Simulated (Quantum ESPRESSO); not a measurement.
# NdCd: which magnetic order is lowest

Wanted: the moments of NdCd and the energy of each order that was tried.

Main program and level: Quantum ESPRESSO 7.5; PBE; plane waves with SSSP 1.3 efficiency PBE potentials, no spin-orbit coupling.

## Step 1: The structure

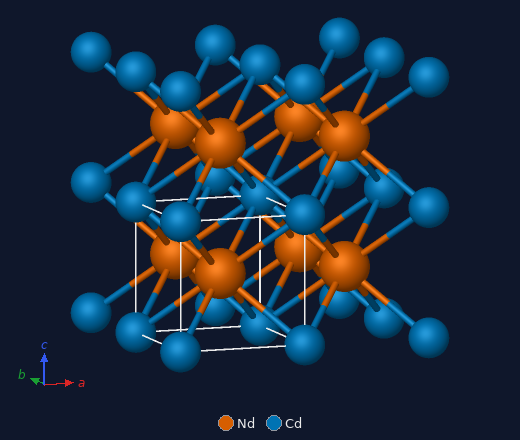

The cell as given, slightly off an axis (neodymium orange, cadmium blue). 2×2×2 cells are drawn. Some periodic images of atoms are drawn too.

The cell comes from Materials Project 2023-11-01, a database of computed structures, and need not be the stable phase.

## Step 2: Run 1 (ferro +)

The signs are those of the starting moments on the seeded atoms, the atoms that are given a moment.

ASE passes magmoms on as starting_magnetization. pw.x reads values of 1 or more as Bohr magnetons; where all are smaller, it reads them as fractions of the valence charge.

pw.py

```python
from ase import Atoms
from ase.calculators.espresso import Espresso, EspressoProfile

atoms = Atoms(['Nd', 'Cd'],
    cell=[[3.84460747, 0.0, 0.0],
         [0.0, 3.84460747, 0.0],
         [0.0, 0.0, 3.84460747]],
    scaled_positions=[[0.5, 0.5, 0.5],
         [0.0, 0.0, 0.0]],
    pbc=True,
    magmoms=[3.0, 0.0])
input_data = {
    'control': {'calculation': 'scf', 'prefix': 'pwscf', 'outdir': './tmp', 'disk_io': 'nowf'},
    'system': {'ecutwfc': 60.0, 'ecutrho': 480.0, 'nbnd': 21, 'occupations': 'smearing', 'smearing': 'fd', 'degauss': 0.00734986, 'nspin': 2},
    'electrons': {'conv_thr': 4e-09, 'electron_maxstep': 150, 'mixing_beta': 0.3},
}
atoms.calc = Espresso(
    profile=EspressoProfile(command='mpirun -n 2 pw.x -nk 2', pseudo_dir='pseudo'),
    pseudopotentials={'Cd': 'Cd.pbe-dn-rrkjus_psl.0.3.1.UPF', 'Nd': 'Nd.paw.z_14.atompaw.wentzcovitch.v1.2.upf'},
    input_data=input_data,
    kpts=(8, 8, 8),
    koffset=(0, 0, 0))
atoms.get_potential_energy()
energy = atoms.calc.results['free_energy']
print(f'free energy: {energy:.6f} eV')
print('site moments (muB):', atoms.get_magnetic_moments().round(3))
```

Started as:

```console
$ OMP_NUM_THREADS=1 python3 pw.py > pw.log
```

The log of the run:

```text
free energy: -8975.238616 eV
site moments (muB): [3.517 0.041]

--- espresso.pwo ---
Program PWSCF v.7.5 starts

Warning: card &CELL ignored
Warning: card &FCP ignored
Warning: card &RISM ignored

     file Nd.paw.z_14.atompaw.wentzcovitch.v1.2.upf: wavefunction(s)  6S 0P 5D 0D 0F renormalized
     file Cd.pbe-dn-rrkjus_psl.0.3.1.UPF: wavefunction(s)  4D renormalized
     Message from routine setup:
     using ibrav=0 with symmetry is DISCOURAGED, use correct ibrav instead

     K-points division:     npool     =       2
     Subspace diagonalization in iterative solution of the eigenvalue problem:

     G-vector sticks info
     --------------------
     sticks:   dense  smooth     PW     G-vecs:    dense   smooth      PW
     Sum        2025    1005    293                68051    23871    3911

     Using Slab Decomposition

     bravais-lattice index     =            0
     lattice parameter (alat)  =       7.2653  a.u.
     unit-cell volume          =     383.4887 (a.u.)^3
     number of atoms/cell      =            2
     number of atomic types    =            2
     number of electrons       =        26.00
     number of Kohn-Sham states=           21
     kinetic-energy cutoff     =      60.0000  Ry
     charge density cutoff     =     480.0000  Ry
     scf convergence threshold =      4.0E-09
     mixing beta               =       0.3000
     number of iterations used =            8  plain     mixing
     Exchange-correlation= PBE
                           (   1   4   3   4   0   0   0)

     celldm(1)=   7.265255  celldm(2)=   0.000000  celldm(3)=   0.000000
     celldm(4)=   0.000000  celldm(5)=   0.000000  celldm(6)=   0.000000

     crystal axes: (cart. coord. in units of alat)
               a(1) = (   1.000000   0.000000   0.000000 )
               a(2) = (   0.000000   1.000000   0.000000 )
               a(3) = (   0.000000   0.000000   1.000000 )

     reciprocal axes: (cart. coord. in units 2 pi/alat)
               b(1) = (  1.000000  0.000000  0.000000 )
               b(2) = (  0.000000  1.000000  0.000000 )
               b(3) = (  0.000000  0.000000  1.000000 )

     PseudoPot. # 1 for Nd read from file:
     Nd.paw.z_14.atompaw.wentzcovitch.v1.2.upf
     Pseudo is Projector augmented-wave + core cor, Zval = 14.0
     Generated using ATOMPAW code
     Shape of augmentation charge: BESSEL
     Using radial grid of 1105 points,  8 beta functions with:
                l(1) =   0
                l(2) =   0
                l(3) =   1
                l(4) =   1
                l(5) =   2
                l(6) =   2
                l(7) =   3
                l(8) =   3
     Q(r) pseudized with 0 coefficients

     PseudoPot. # 2 for Cd read from file:
     Cd.pbe-dn-rrkjus_psl.0.3.1.UPF
     Pseudo is Ultrasoft + core correction, Zval = 12.0
     Generated using "atomic" code by A. Dal Corso  v.5.0.99 svn rev. 10869
     Using radial grid of 1239 points,  6 beta functions with:
                l(1) =   0
                l(2) =   0
                l(3) =   1
                l(4) =   1
                l(5) =   2
                l(6) =   2
     Q(r) pseudized with 0 coefficients

     atomic species   valence    mass     pseudopotential
     Nd               14.00   144.24200     Nd( 1.00)
     Cd               12.00   112.41400     Cd( 1.00)

     Starting magnetic structure
     atomic species   magnetization
     Nd              0.214
     Cd              0.000

     48 Sym. Ops., with inversion, found

   Cartesian axes

     site n.     atom                  positions (alat units)
         1        Nd     tau(   1) = (   0.5000000   0.5000000   0.5000000  )
         2        Cd     tau(   2) = (   0.0000000   0.0000000   0.0000000  )

     number of k points=    35  Fermi-Dirac smearing, width (Ry)=  0.0073
                       cart. coord. in units 2pi/alat
        k(    1) = (   0.0000000   0.0000000   0.0000000), wk =   0.0019531
        k(    2) = (   0.0000000   0.0000000   0.1250000), wk =   0.0117188
        k(    3) = (   0.0000000   0.0000000   0.2500000), wk =   0.0117188
        k(    4) = (   0.0000000   0.0000000   0.3750000), wk =   0.0117188
        k(    5) = (   0.0000000   0.0000000  -0.5000000), wk =   0.0058594
        [... 30 further k-points ...]

     Dense  grid:    68051 G-vectors     FFT dimensions: (  54,  54,  54)

     Smooth grid:    23871 G-vectors     FFT dimensions: (  36,  36,  36)

     Generating pointlists ...
     new r_m :   0.3572 (alat units)  2.5954 (a.u.) for type    1
     new r_m :   0.3572 (alat units)  2.5954 (a.u.) for type    2

     Initial potential from superposition of free atoms

     starting charge      25.9889, renormalised to      26.0000
     Starting wfcs are   41 randomized atomic wfcs
     Checking if some PAW data can be deallocated...

     Self-consistent Calculation

     iteration #  1     ecut=    60.00 Ry     beta= 0.30
     Davidson diagonalization with overlap
     ethr =  1.00E-02,  avg # of iterations =  1.8

     total energy              =    -658.94860013 Ry
     estimated scf accuracy    <       1.64778989 Ry

     total magnetization       =     5.36 Bohr mag/cell
     absolute magnetization    =     5.36 Bohr mag/cell

     iteration #  2     ecut=    60.00 Ry     beta= 0.30
     Davidson diagonalization with overlap
     ethr =  6.34E-03,  avg # of iterations =  4.7

     total energy              =    -659.44740864 Ry
     estimated scf accuracy    <       7.07194353 Ry

     total magnetization       =     0.88 Bohr mag/cell
     absolute magnetization    =     0.88 Bohr mag/cell

     iteration #  3     ecut=    60.00 Ry     beta= 0.30
     Davidson diagonalization with overlap
     ethr =  6.34E-03,  avg # of iterations =  2.0

     total energy              =    -659.35292283 Ry
     estimated scf accuracy    <       0.79189485 Ry

     total magnetization       =     2.79 Bohr mag/cell
     absolute magnetization    =     2.79 Bohr mag/cell

     [... further iterations left out ...]

     iteration # 18     ecut=    60.00 Ry     beta= 0.30
     Davidson diagonalization with overlap
     ethr =  1.49E-08,  avg # of iterations =  2.1

     total energy              =    -659.66792815 Ry
     estimated scf accuracy    <       0.00000006 Ry

     total magnetization       =     3.83 Bohr mag/cell
     absolute magnetization    =     3.83 Bohr mag/cell

     iteration # 19     ecut=    60.00 Ry     beta= 0.30
     Davidson diagonalization with overlap
     ethr =  2.33E-10,  avg # of iterations =  7.9

     total energy              =    -659.66792863 Ry
     estimated scf accuracy    <       0.00000002 Ry

     total magnetization       =     3.83 Bohr mag/cell
     absolute magnetization    =     3.83 Bohr mag/cell

     iteration # 20     ecut=    60.00 Ry     beta= 0.30
     Davidson diagonalization with overlap
     ethr =  8.88E-11,  avg # of iterations =  2.1

     total energy              =    -659.66792865 Ry
     estimated scf accuracy    <       0.00000004 Ry

     total magnetization       =     3.83 Bohr mag/cell
     absolute magnetization    =     3.83 Bohr mag/cell

     iteration # 21     ecut=    60.00 Ry     beta= 0.30
     Davidson diagonalization with overlap
     ethr =  8.88E-11,  avg # of iterations =  4.2

     Magnetic moment per site  (integrated on atomic sphere of radius R)
     atom   1 (R=0.357)  charge= 11.9564  magn=  3.5167
     atom   2 (R=0.357)  charge= 11.2411  magn=  0.0406

     End of self-consistent calculation

     [... lines left out ...]
     the Fermi energy is    11.2446 ev

!    total energy              =    -659.66792868 Ry
     estimated scf accuracy    <          2.0E-09 Ry
     smearing contrib. (-TS)   =      -0.03305719 Ry
     internal energy E=F+TS    =    -659.63487149 Ry

     The total energy is F=E-TS. E is the sum of the following terms:
     one-electron contribution =     -54.60835593 Ry
     hartree contribution      =      51.65900168 Ry
     xc contribution           =     -57.10320571 Ry
     ewald contribution        =    -169.86762326 Ry
     one-center paw contrib.   =    -429.71468828 Ry

     total magnetization       =     3.83 Bohr mag/cell
     absolute magnetization    =     3.83 Bohr mag/cell

     convergence has been achieved in  21 iterations

=------------------------------------------------------------------------------=
   JOB DONE.
=------------------------------------------------------------------------------=
```

It took 1.7 min on 2 MPI ranks of Arm Neoverse V2, shared host; peak memory 0.92 GiB.

Spin moment in the atom's sphere by atom:

| atom | spin moment in the atom's sphere (μB) |
| --- | --- |
| Nd1 | 3.52 |
| Cd2 | 0.04 |

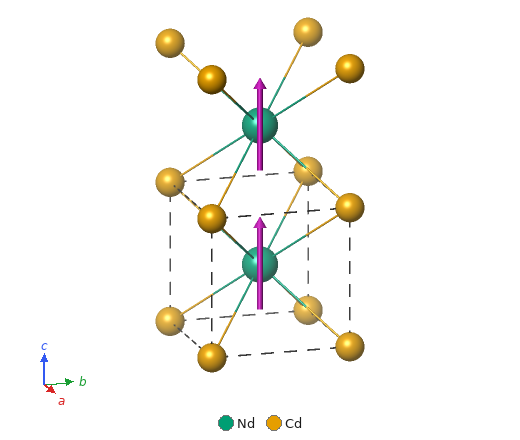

Spin moment in the atom's sphere as arrows, the longest 3.52 μB. Up and down stand for the sign. Arrows give size and sign along the axis of quantisation, drawn up and down the page. 1×1×2 cells are drawn. Some periodic images of atoms are drawn too.

This step gave:

| Quantity | Value |
| --- | --- |
| smearing term TS | 0.4498 eV |
| magnetization | 3.831 μB |
| absolute magnetization | 3.832 μB |
| final state | ferromagnetic |

## Step 3: Run 2, typed as antiferro q=(1/2,1/2,1/2) +−

This order needs a doubled cell of 4 atoms. The wavevector q is in fractions of the reciprocal vectors of the crystal's primitive cell, as the cells of these inputs are built from it; moments change sign between cells as cos(2π q·R).

pw.py

```python
from ase import Atoms
from ase.calculators.espresso import Espresso, EspressoProfile

atoms = Atoms(['Nd', 'Nd', 'Cd', 'Cd'],
    cell=[[7.68921494, 0.0, 0.0],
         [3.84460747, 3.84460747, 0.0],
         [3.84460747, 0.0, 3.84460747]],
    scaled_positions=[[0.75, 0.5, 0.5],
         [0.25, 0.5, 0.5],
         [0.0, 0.0, 0.0],
         [0.5, 0.0, 0.0]],
    pbc=True,
    magmoms=[3.0, -3.0, 0.0, 0.0])
input_data = {
    'control': {'calculation': 'scf', 'prefix': 'pwscf', 'outdir': './tmp', 'disk_io': 'nowf'},
    'system': {'ecutwfc': 60.0, 'ecutrho': 480.0, 'nbnd': 35, 'occupations': 'smearing', 'smearing': 'fd', 'degauss': 0.00734986, 'nspin': 2},
    'electrons': {'conv_thr': 8e-09, 'electron_maxstep': 150, 'mixing_beta': 0.3},
}
atoms.calc = Espresso(
    profile=EspressoProfile(command='mpirun -n 2 pw.x -nk 2', pseudo_dir='pseudo'),
    pseudopotentials={'Cd': 'Cd.pbe-dn-rrkjus_psl.0.3.1.UPF', 'Nd': 'Nd.paw.z_14.atompaw.wentzcovitch.v1.2.upf'},
    input_data=input_data,
    kpts=(4, 8, 8),
    koffset=(0, 0, 0))
atoms.get_potential_energy()
energy = atoms.calc.results['free_energy']
print(f'free energy: {energy:.6f} eV')
print('site moments (muB):', atoms.get_magnetic_moments().round(3))
```

Started as:

```console
$ OMP_NUM_THREADS=1 python3 pw.py > pw.log
```

The log of the run:

```text
     [... lines left out ...]
--- espresso.pwo ---
Program PWSCF v.7.5 starts
     [... lines left out ...]
     number of atoms/cell      =            4
     [... lines left out ...]
     number of electrons       =        52.00
     number of Kohn-Sham states=           35
     kinetic-energy cutoff     =      60.0000  Ry
     charge density cutoff     =     480.0000  Ry
     scf convergence threshold =      8.0E-09
     [... lines left out ...]
     48 Sym. Ops., with inversion, found (24 have fractional translation)
     [... lines left out ...]
     number of k points=    19  Fermi-Dirac smearing, width (Ry)=  0.0073
     [... lines left out ...]
     iteration # 49     ecut=    60.00 Ry     beta= 0.30
     [... lines left out ...]
[key lines of the parts left out:]
total energy              =   -1319.15723415 Ry
total magnetization       =     8.74 Bohr mag/cell
```

Elapsed: 13 min, on 2 MPI ranks; peak memory 1.7 GiB.

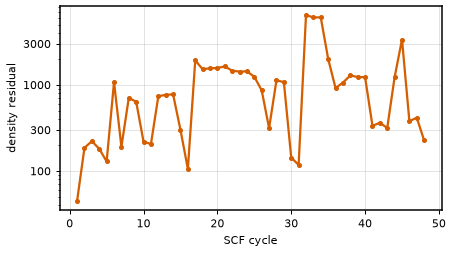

Residual by cycle in this run.

The run was cut off at its time limit.

After 48 cycles the residual stands at 226.

## Step 4: Run 3, typed as antiferro q=(0,1/2,1/2) +−

The cell is doubled to 4 atoms to hold this order.

Edit pw.py of step 3 so:

```diff
@@ -4,9 +4,9 @@
 atoms = Atoms(['Nd', 'Nd', 'Cd', 'Cd'],
-    cell=[[7.68921494, 0.0, 0.0],
-         [3.84460747, 3.84460747, 0.0],
-         [3.84460747, 0.0, 3.84460747]],
-    scaled_positions=[[0.75, 0.5, 0.5],
-         [0.25, 0.5, 0.5],
+    cell=[[3.84460747, 0.0, 0.0],
+         [0.0, 7.68921494, 0.0],
+         [0.0, 3.84460747, 3.84460747]],
+    scaled_positions=[[0.5, 0.0, 0.5],
+         [0.5, 0.5, 0.5],
          [0.0, 0.0, 0.0],
-         [0.5, 0.0, 0.0]],
+         [0.0, 0.5, 0.0]],
     pbc=True,
@@ -22,3 +22,3 @@
     input_data=input_data,
-    kpts=(4, 8, 8),
+    kpts=(8, 4, 8),
     koffset=(0, 0, 0))
```

Started as:

```console
$ OMP_NUM_THREADS=1 python3 pw.py > pw.log
```

The log of the run:

```text
     [... lines left out ...]
--- espresso.pwo ---
Program PWSCF v.7.5 starts
     [... lines left out ...]
     number of atoms/cell      =            4
     [... lines left out ...]
     number of electrons       =        52.00
     number of Kohn-Sham states=           35
     kinetic-energy cutoff     =      60.0000  Ry
     charge density cutoff     =     480.0000  Ry
     scf convergence threshold =      8.0E-09
     [... lines left out ...]
     16 Sym. Ops., with inversion, found ( 8 have fractional translation)
     [... lines left out ...]
     number of k points=    45  Fermi-Dirac smearing, width (Ry)=  0.0073
     [... lines left out ...]
     iteration # 39     ecut=    60.00 Ry     beta= 0.30
     [... lines left out ...]
[key lines of the parts left out:]
total energy              =   -1319.33839068 Ry
total magnetization       =     0.08 Bohr mag/cell
```

Elapsed: 14 min, on 2 MPI ranks; peak memory 1.9 GiB.

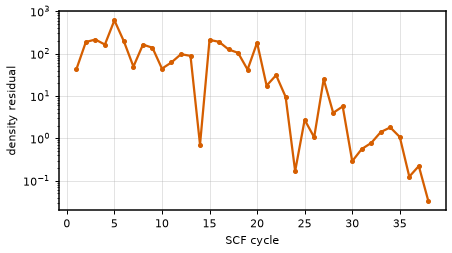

Residual by cycle in this run.

The run was cut off at its time limit.

After 38 cycles the residual stands at 0.033.

(Continued in part 2 of 2.)

[Logs and program files are shortened in this print: banners, set-up blocks, solver, clock and traceback lines can be left out without a mark of their own.]

[Logs are printed without paths, hosts, clocks, repeated set-up lines and the standing remarks that a program may print on its own settings, such as how far it seeks lower states.]

[Hosts, paths, dates, database ids (printed as entryN), source tags and the programs' standing remarks are cut or masked in the printed files.]

[Where a cell is said to come from a database of computed structures, the database is the Materials Project.]
